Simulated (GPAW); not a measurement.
# YRh: near-edge structure at the Y L₃ edge

YRh (space group Pm3̄m, No. 221), a = 3.407 Å. The absorbing Y atom has eight Rh at 2.95 Å and six Y at 3.41 Å as nearest neighbours. The Y L₃ edge was computed with LDA in GPAW, from dipole transitions into the empty bands. One of the 8 atoms of the repeated cell carries a core hole, and the excited electron sits in the lowest empty state. The lines are broadened by a Gaussian of 1.5 eV full width that widens to 3.5 eV at 25 eV.

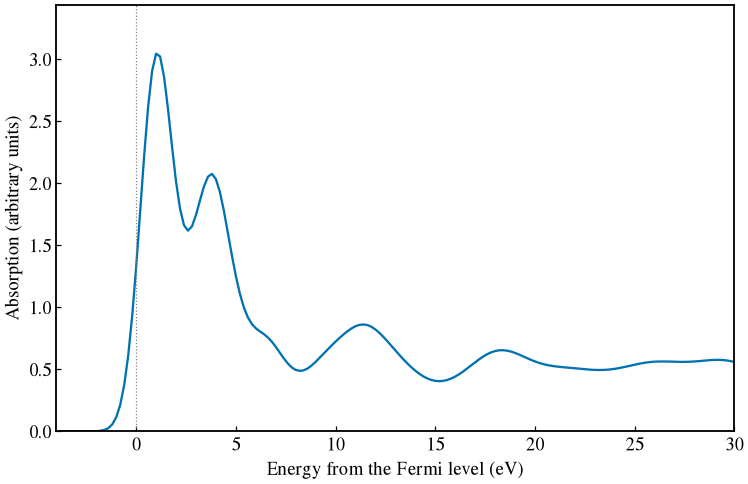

The strongest maximum lies 1.1 eV above the Fermi level; further maxima stand at 3.8 eV, 11.4 eV, 18.3 eV and 29.1 eV (68 %, 28 %, 21 % and 19 % of its height). Half of the greatest height is reached at 0.1 eV. Only the L₃ part is shown: the L₂ edge isn't added. The cell is small for a core hole: its images are 5.9 Å away.

Measured cost of the runs behind these results (GPAW, LDA, YRh, cutoff 430 eV), all on 4 MPI ranks of Intel Xeon Platinum 8488C (Sapphire Rapids), shared host:

| run | atoms | k-mesh | spectrum's k-mesh | empty bands | core hole | wall time |
| --- | --- | --- | --- | --- | --- | --- |
| SCF | 2 | 7×7×7 | – | – | – | 6.3 s |
| core-level spectrum | 8 | 5×5×5 | 6×6×6 | 137 | XCH | 96 s |
